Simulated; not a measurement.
# Single-point calculation, with input and output: Ti₃₆O₁₈F (part 1 of 2)

System: Ti₃₆O₁₈F (defect cell, 55 atoms in the cell).
Method: DFT PBE, scalar-relativistic, plane waves, PAW, spin-polarised.

The structure derives from an entry of the Crystallography Open Database.

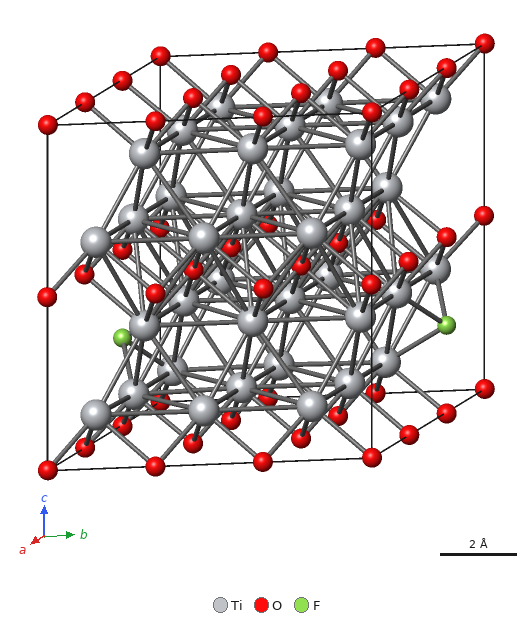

The input geometry (ball-and-stick view of the cell of the calculation, seen slightly off an axis). An atom can appear more than once, as a periodic image. Near neighbours in the periodic cell (some may lie outside the picture): Ti has 1 F at 2.08 Å, 3 O at 2.06 to 2.15 Å and 12 Ti at 2.76 to 3.02 Å; Ti has 3 O at 2.08 to 2.12 Å and 12 Ti at 2.75 to 3.04 Å; O has 6 Ti at 2.06 to 2.15 Å; F has 6 Ti at 2.08 Å.

Input
```yaml
crystal:
  lattice:
    - [8.7582, 0.0, 0.0]
    - [-4.3791, 7.584824, 0.0]
    - [0.0, 0.0, 9.426]
  atoms:
    - { symbol: Ti, position: [0.2189996658, 0.114445718, 0.1303349513] }
    - { symbol: Ti, position: [0.222235508, 0.1112290331, 0.6360822967] }
    - { symbol: Ti, position: [0.2218307567, 0.4438825651, 0.1352900029] }
    - { symbol: Ti, position: [0.2221981284, 0.444051856, 0.6355371041] }
    - { symbol: Ti, position: [0.219008942, 0.7704803738, 0.1303377995] }
    - { symbol: Ti, position: [0.2222367722, 0.7769327672, 0.6360986818] }
    - { symbol: Ti, position: [0.5629871291, 0.114472539, 0.1303363726] }
    - { symbol: Ti, position: [0.5565374278, 0.1112389324, 0.6360820378] }
    - { symbol: Ti, position: [0.5557268894, 0.4439224424, 0.1360295021] }
    - { symbol: Ti, position: [0.5561890669, 0.4448297685, 0.637320367] }
    - { symbol: Ti, position: [0.5557372505, 0.7777408322, 0.1360224283] }
    - { symbol: Ti, position: [0.5561830707, 0.7772736669, 0.6373383889] }
    - { symbol: Ti, position: [0.8895686218, 0.1116166112, 0.1353046283] }
    - { symbol: Ti, position: [0.8893958336, 0.1112798918, 0.6355520727] }
    - { symbol: Ti, position: [0.889578051, 0.4438926775, 0.1353081889] }
    - { symbol: Ti, position: [0.8894113074, 0.4440523183, 0.6355509726] }
    - { symbol: Ti, position: [0.8895494175, 0.7777241326, 0.1360273569] }
    - { symbol: Ti, position: [0.8886419049, 0.7772900933, 0.6373305984] }
    - { symbol: Ti, position: [0.1116101106, 0.2218774436, 0.3672712626] }
    - { symbol: Ti, position: [0.1111355969, 0.2223031427, 0.8660285366] }
    - { symbol: Ti, position: [0.1116020906, 0.5556736891, 0.3672681798] }
    - { symbol: Ti, position: [0.1111444764, 0.5547604598, 0.8660170774] }
    - { symbol: Ti, position: [0.1043341554, 0.8851488602, 0.3730531618] }
    - { symbol: Ti, position: [0.1108268304, 0.8883818962, 0.8672551552] }
    - { symbol: Ti, position: [0.4483379881, 0.229117241, 0.3730457732] }
    - { symbol: Ti, position: [0.445077533, 0.2226340318, 0.8672563522] }
    - { symbol: Ti, position: [0.4454867793, 0.5557118837, 0.367972234] }
    - { symbol: Ti, position: [0.4451295164, 0.5555200194, 0.867792884] }
    - { symbol: Ti, position: [0.4483410291, 0.8851527605, 0.3730401089] }
    - { symbol: Ti, position: [0.4450671809, 0.8883730619, 0.8672457787] }
    - { symbol: Ti, position: [0.7778142882, 0.2218645164, 0.3672775242] }
    - { symbol: Ti, position: [0.7786697367, 0.2223028076, 0.8660268713] }
    - { symbol: Ti, position: [0.7777773991, 0.5557173372, 0.3679811294] }
    - { symbol: Ti, position: [0.7779514798, 0.5555410583, 0.8677748897] }
    - { symbol: Ti, position: [0.7777700551, 0.8879966669, 0.3679715] }
    - { symbol: Ti, position: [0.7779367608, 0.8883317769, 0.8677761762] }
    - { symbol: O, position: [-0.0005238424, 0.0011180132, 0.0009991081] }
    - { symbol: O, position: [-0.001881112, -0.0015191035, 0.5023377842] }
    - { symbol: O, position: [0.0003134082, 0.3331270767, -0.000110713] }
    - { symbol: O, position: [0.0003511998, 0.3331378461, 0.5006925717] }
    - { symbol: O, position: [-0.0005256003, 0.6642854549, 0.0009917336] }
    - { symbol: O, position: [-0.0018783195, 0.6655803922, 0.5023423885] }
    - { symbol: O, position: [0.3336646602, -0.000203578, -0.0035579082] }
    - { symbol: O, position: [0.333650253, -0.0002246597, 0.5069498554] }
    - { symbol: O, position: [0.3323241414, 0.333975012, 0.000992318] }
    - { symbol: O, position: [0.3350015145, 0.3353495306, 0.5023242377] }
    - { symbol: O, position: [0.3323167564, 0.6642858493, 0.0009888466] }
    - { symbol: O, position: [0.3350120817, 0.6656043748, 0.5023283507] }
    - { symbol: O, position: [0.6691795232, 0.0011305763, 0.0009845114] }
    - { symbol: O, position: [0.6678868935, -0.0015351482, 0.5023370895] }
    - { symbol: O, position: [0.669184524, 0.3339884807, 0.0009842375] }
    - { symbol: O, position: [0.6678895958, 0.3353481435, 0.5023361349] }
    - { symbol: O, position: [0.6670153213, 0.6664667292, 0.0026157746] }
    - { symbol: O, position: [0.6669981792, 0.6664695243, 0.5034122493] }
    - { symbol: F, position: [0.3336478493, -0.0002114697, 0.2517498301] }
magnetization:
  spin_polarized: true
basis:
  ecutwfc: 420
  fft_grid_basis: typed
kpoints:
  mp_grid: { grid: [3, 3, 1] }
hamiltonian:
  xc: pbe
  pseudopotentials: { kind: paw }
scf:
  occupations: { method: gaussian, width: 0.05 }
  n_extra_bands: 20
output:
  forces: true
  stress: false
  eigenvalues: true
  bader: false
  write_density: false
  volumetric_format: npy
  populations: true
  band_densities:
    - { e_range: [-0.25, 0.25] }
    - { e_range: [-1.2, 0.0] }
    - { e_range: [0.0, 1.2] }
  dos:
    e_range: [-30, 8]
    de: 0.02
    method: { smearing: { sigma: 0.03, scheme: gaussian } }
    projected: { site_lists: { F: [F], O: [O], Ti: [Ti] } }
checkpoint:
  read: start.run
  write: ck
  compress: false
  write_wavefunctions: false
  write_every: 100000
```

Hardware: 8 threads of Arm Neoverse V2, 24 GiB of memory available, shared host.

Launched with:
```bash
dft run input.yaml --threads 8 --pin off --max-ram 16384MiB --backend cpu --events-out ev --progress --plain --runs-dir out
```

Output
```
Warning: at least one further symmetry operation maps every atom of the structure, as the run holds it, onto an atom to within 3.24e-5 (fractional), and is not used: no operation is sought that the atoms, as the run holds them, miss by more than 2.00e-5, twice crystal.symmetry.tolerance (1.0e-5). The run uses 1 unitary operations. The run imposes no operation that its atoms and lattice do not hold. Figures that only the operations left out would make equal are not made equal, and some can differ by far more than the structure misses those operations by: interpolated phonon frequencies and what the tetrahedron methods give by atom among them (crystal.symmetry.tolerance lists what is known). If the more symmetric structure is meant (of a frozen-density pass: in the run whose state it reads), write the positions to more decimals or symmetrise them. If the atoms are displaced on purpose, the operation is rightly left out
Warning: checkpoint.read: spin seed differs: saved f843d2e7cbc7…, current 3837859d049a…; the loaded state replaces the seed-built initial guess (but the starting_ns of a DFT+U solve that opens without the state's occupation matrices), so the run may converge into the producing seed's basin, or, where the symmetry group that follows from this deck's starting moments and starting_ns does not hold the saved magnetisation, lose that magnetisation at its first build. Where atoms have moved since the state was saved, this difference can also decide whether moments are moved with them. A self-consistent run of this deck without the state starts from its starting moments and, under a DFT+U term, its starting_ns
scf.n_extra_bands = 20 over 274 filled bands (N_el = 547.0): the run solves 294 bands
Engine: dft, aarch64-unknown-linux-gnu
Pseudopotentials: kind: paw
Pseudopotential: Ti, paw, valence charge 12, recommended cutoff 420 eV (normal), Ti.paw
Pseudopotential: O, paw, valence charge 6, recommended cutoff 420 eV (normal), O.paw
Pseudopotential: F, paw, valence charge 7, recommended cutoff 420 eV (normal), F.paw
Functional definition: PBE
  parameter kappa = 0.804
  parameter beta = 0.06672455060314922
  exchange = pbe_x(kappa = kappa, mu = beta*pi^2/3)
  correlation = pbe_c(beta = beta)
Crystal: 55 atoms, lattice volume = 626.164 Å³
Basis set: ecut = 420 eV, 12253 PW (Γ), exchange–correlation on 120×120×128 points (8 copies of the dense FFT grid, shifted against one another)
Bands: 294, of which v1, the nominal top of the filled ones, is band 274 counted from 1 (273 counted from 0)
Symmetry: 1 space group operations
Space group: P1 (ITA 1), of the structure as read, at distance tolerance 8.6e-5 Å
k-points: 5 of 9 (time reversal used)
Non-local potential: Ti, projectors of the file, l = 0: 3, l = 1: 2, l = 2: 3, l = 3: 1
Non-local potential: O, projectors of the file, l = 0: 2, l = 1: 2, l = 2: 1
Non-local potential: F, projectors of the file, l = 0: 2, l = 1: 2, l = 2: 1
PAW form: soft (Blöchl's): semilocal exchange-correlation on the pseudo side does not see the compensation charge
PAW one-centre angular grid: Ti, 590 points (default); XC on 64 Gauss nodes
PAW one-centre angular grid: O, 110 points (default); XC on 64 Gauss nodes
PAW one-centre angular grid: F, 110 points (default); XC on 64 Gauss nodes
Initial density: read from a saved state, or passed on in memory by an earlier SCF of this step, an earlier step, the calling program or the single point that the run made first
Stability of the state it starts from, as read at its close in the collinear treatment: not read negative (Ritz values of 1 − χ₀K, real part plus size of imaginary part, from 1.2 to 1.3, by its mixing steps under no symmetry); its run was given moments
Initial wavefunctions: pseudopotential atomic-orbital guess
Functional: x = pbe(κ = 0.804, μ = 0.2195149727645171), c = pbe(β = 0.06672455060314922)
iter 1 solved again at ethr=6.74e-8 eV; its pass at ethr=3.10e-3 eV (dr2=3.68e-4 eV) is discarded
SCF iter   1: F=—  HF=-101060.829635 eV  |F-HF|=—  |Δ(HF+E_count)|=         —  Δρ=6.88e-7 (↑6.88e-7 ↓6.82e-7)  dr2=2.35e-8  dr2_m=3.64e-12  M=-0.000 μB ∫|m|=0.000 μB  β_m=0.30  ethr=6.74e-8  ⟨swp⟩=4.3  Hψ=19684  notcnv=0
eigensolver tolerance schedule: the retry pair's looser diagonalisation over-reported the residual by 15711.96 of it (diagonalisation noise at 0.52 of the residual, at the tolerance the schedule requests for it); recorded, not acted on — ethr = c·dr2/N_el stays at c = 1.0e-1
preconditioner: auto → Resta (q_TF=auto, 2.668 Å⁻¹)  ε∞=10.9  [insulator: Δε(μ)=0.065 eV  Ē_g=7.574 eV  σ=0.050 eV  W_gap=0.51  n_scr=212 (ndim 8)  ℏωp=23.8 eV  f_vac=0.000  D(μ)=8.16/eV (n_scr^D=28)  ε∞_Penn≈10.9]
spin=Collinear: Resta preconditioning applied to the charge; magnetization (m = ρ↑ − ρ↓) channel mixes plain (no charge-response kernel on spin).
SCF iter   2: F=—  HF=-101060.830518 eV  |F-HF|=—  |Δ(HF+E_count)|=   8.83e-4  Δρ=3.68e-7 (↑3.62e-7 ↓3.68e-7)  dr2=5.74e-9  dr2_m=8.61e-13  M=-0.000 μB ∫|m|=0.000 μB  β_m=0.30  ethr=4.29e-12  ⟨swp⟩=10.8  Hψ=10593  notcnv=0
SCF iter   3: F=-101060.830518 eV  HF=-101060.830518 eV  |F-HF|=1.51e-9  |Δ(HF+E_count)|=  4.95e-10  Δρ=2.36e-7 (↑2.36e-7 ↓2.34e-7)  dr2=2.47e-9  dr2_m=6.16e-13  M=-0.000 μB ∫|m|=0.000 μB  ethr=1.05e-12  ⟨swp⟩=1.0  Hψ=6469  notcnv=0
SCF 1 converged in 3 iterations: F = -101060.830518 eV  dr2 = 2.47e-9
  greatest PAW one-centre occupation: 0.999 electrons in one spin orbital (limit 2), on the Ti atom at site 13 (counted from 0), in its partial waves of l = 0
NSCF: frozen V_eff on 5 k-points
SCF converged after 3 iterations
Stability not told: the check came to no verdict; the value that it reports is 4.4e-1 (residual 9.2e-3): no lower mode is shown, and none is ruled out
Magnetization: -0.0000 μB (273.5000 up, 273.5000 down)
Absolute magnetization: 0.0000 μB (∫|ρ↑−ρ↓|, with the PAW one-centre terms)
Spin contamination: 0.0000 ħ² per cell (⟨S²⟩ above its minimum at these occupations)
Per-site moments (μB) at R_I (Å): [(-1.8236254998321452e-7, 0.8513514399242161), (4.924663422157673e-8, 0.8592578091103042), (-6.880238558773952e-8, 0.8649794031881851), (4.198958835627987e-8, 0.8652368782578868), (-2.638906002469787e-7, 0.8513276105418727), (3.3276156009066664e-8, 0.8592293864782296), (-2.3325301375053035e-7, 0.8513694848810927), (2.171418806599981e-8, 0.8593047951385554), (1.5298147780626572e-7, 0.8682765451934862), (-3.424558796834876e-8, 0.8671615753769981), (1.3738082204330567e-7, 0.8682798830137686), (-4.22453600152983e-8, 0.8671523339511454), (-6.936623942027111e-8, 0.8650025257130222), (6.918474297196142e-8, 0.8652502081208878), (-6.720974335798877e-8, 0.8650031600544608), (7.028505012734732e-8, 0.8652817545347982), (1.39172770877499e-7, 0.8682459756780563), (-3.352966318329684e-8, 0.8671953766827255), (1.5753003166976437e-7, 0.8682314828858192), (-9.764516410160482e-8, 0.867066919187239), (1.9230742746036422e-7, 0.8682801346075874), (-7.331754913366267e-8, 0.8670618068170118), (4.714566260461221e-9, 0.8512934730182933), (4.9937619153067896e-9, 0.8593039377820598), (-1.1204310817973553e-8, 0.8513167813059612), (-4.140083359605441e-9, 0.859300676070149), (-1.7020549832015367e-7, 0.8650107642227145), (3.4551676193162855e-9, 0.865303570894435), (2.090324445372667e-8, 0.8513043333764357), (1.355465723887943e-8, 0.8592949187605683), (1.9264986975242145e-7, 0.8682610886250863), (-6.143677963856848e-8, 0.8670646723773616), (-1.7160160130985456e-7, 0.8649874393746118), (1.355816493897538e-8, 0.8652882349615836), (-1.3899411800365268e-7, 0.8650105933974991), (-9.099551688178585e-9, 0.8653436822675298), (1.7488452374780206e-8, 0.8513514399242161), (1.015708312217058e-8, 0.8512934730182933), (1.762025238128242e-8, 0.8670618068170118), (-9.459346899361023e-9, 0.8682314828858192), (1.527965959976038e-8, 0.8514031199297897), (1.2168995345898594e-8, 0.8513582231433189), (1.898130579258077e-8, 0.8592949187605683), (4.198226725304793e-8, 0.8592293864782296), (1.603218648265721e-8, 0.8513813213514217), (1.181969124906385e-8, 0.8513331689094178), (1.5607650184957573e-8, 0.8513276105418727), (1.0439061065303242e-8, 0.8513043333764357), (1.724886818623721e-8, 0.8514160964482825), (1.0805669852374742e-8, 0.8513171687195167), (1.6080060511521475e-8, 0.8513694848810927), (1.2998808854499329e-8, 0.8513167813059612), (-1.6353568040165964e-9, 0.8682459756780563), (2.8713143690975848e-8, 0.8671523339511454), (-8.206287291133532e-9, 0.858609979322932)]
Free energy (F): -101060.830518 eV
Harris-Foulkes:  -101060.830518 eV  (|F-HF|=1.51e-9)
Internal energy: -101060.820313 eV  (E = F + TS)
E sigma→0 (E₀):  -101060.825416 eV
Entropy (-TS):   -0.010205 eV (-0.186 meV/atom)
Fermi energy:    16.298331 eV
--- Per-component energies (eV) ---
  E_band       = -4192.246280
  E_kinetic    = 13314.531725
  E_local      = -30865.380990  (includes V_loc(G=0)·N_el)
  E_nonlocal   = 1215.663079
  E_hartree    = 12639.873336
  E_xc         = -4974.526335
  E_vxc        = -6268.025804  (∫ρ·V_xc dr)
  E_paw        = -40768.792018  (= ΣΔE_a)
  E_vpaw       = -6868.831031  (= ΣTr[D̂ρ^β])
  E_aug_tail   = 0.049559  (compensation charges beyond the density's cutoff)
  E_ewald      = -51622.238670
  E_smearing   = -0.010205  (= −TS)
  E_closure    = 0.000000  (closes the sum)
  Σ components = -101060.830518   (vs F -101060.830518, Δ=0.00e0)
--- Forces (eV/Å), atoms counted from 1 ---
  atom   1  Ti     0.00295130    -0.00085639     0.00077033
  atom   2  Ti     0.00587556    -0.00324503    -0.00410453
  atom   3  Ti     0.00074287     0.00028230     0.00523268
  atom   4  Ti     0.00049047     0.00182136     0.00102713
  atom   5  Ti     0.00008427     0.00378852     0.00062654
  atom   6  Ti    -0.00016513     0.00656732    -0.00603746
  atom   7  Ti    -0.00307388    -0.00291425     0.00047662
  atom   8  Ti    -0.00661656    -0.00453371    -0.00455479
  atom   9  Ti    -0.00027451     0.00186076     0.00088466
  atom  10  Ti    -0.00033123     0.00035557    -0.00174652
  atom  11  Ti     0.00081350    -0.00146050     0.00088869
  atom  12  Ti    -0.00026333     0.00053190    -0.00372549
  atom  13  Ti     0.00051250     0.00016826     0.00368840
  atom  14  Ti     0.00122893    -0.00131050    -0.00051808
  atom  15  Ti    -0.00004986    -0.00089040     0.00360674
  atom  16  Ti    -0.00132895     0.00127109    -0.00105154
  atom  17  Ti    -0.00328639    -0.00013683     0.00192081
  atom  18  Ti    -0.00039318    -0.00053174    -0.00334100
  atom  19  Ti    -0.00167211     0.00091965     0.00103370
  atom  20  Ti     0.00048388     0.00053681    -0.00104325
  atom  21  Ti     0.00082389    -0.00210480     0.00220816
  atom  22  Ti     0.00018590     0.00021583     0.00035812
  atom  23  Ti     0.00353266     0.00072578    -0.00263937
  atom  24  Ti     0.00414132     0.00229632     0.00381058
  atom  25  Ti    -0.00038140    -0.00211221    -0.00185426
  atom  26  Ti     0.00002752    -0.00416718     0.00323393
  atom  27  Ti     0.00043189     0.00053974    -0.00143192
  atom  28  Ti    -0.00060547     0.00077287    -0.00024927
  atom  29  Ti    -0.00249034     0.00048551    -0.00206575
  atom  30  Ti    -0.00245114     0.00248983     0.00499069
  atom  31  Ti     0.00055096     0.00169348     0.00127289
  atom  32  Ti     0.00122585     0.00030101    -0.00086233
  atom  33  Ti    -0.00208021    -0.00070012    -0.00120499
  atom  34  Ti    -0.00148735    -0.00118899     0.00079852
  atom  35  Ti    -0.00030174    -0.00198847    -0.00061682
  atom  36  Ti    -0.00100170     0.00006780     0.00182387
  atom  37  O     -0.00099024     0.00125167     0.00090438
  atom  38  O      0.00051329    -0.00152262    -0.00109201
  atom  39  O      0.00064376     0.00001823     0.00476847
  atom  40  O     -0.00092219    -0.00003838    -0.00090455
  atom  41  O      0.00171033    -0.00121250     0.00134945
  atom  42  O     -0.00042235     0.00136815    -0.00161966
  atom  43  O      0.00017850     0.00004349     0.00325597
  atom  44  O      0.00081315     0.00147694    -0.00245586
  atom  45  O     -0.00033480     0.00020036     0.00172194
  atom  46  O      0.00157134    -0.00005894    -0.00075013
  atom  47  O      0.00146559    -0.00090337     0.00148868
  atom  48  O      0.00045294    -0.00047516    -0.00071415
  atom  49  O      0.00023744     0.00012298     0.00228981
```

Timing: the run behind this (55 atoms in its input, 3 SCF iterations) took 9.9 min of wall time on 8 threads of Arm Neoverse V2. The machine was shared with other jobs. The program was a development build.
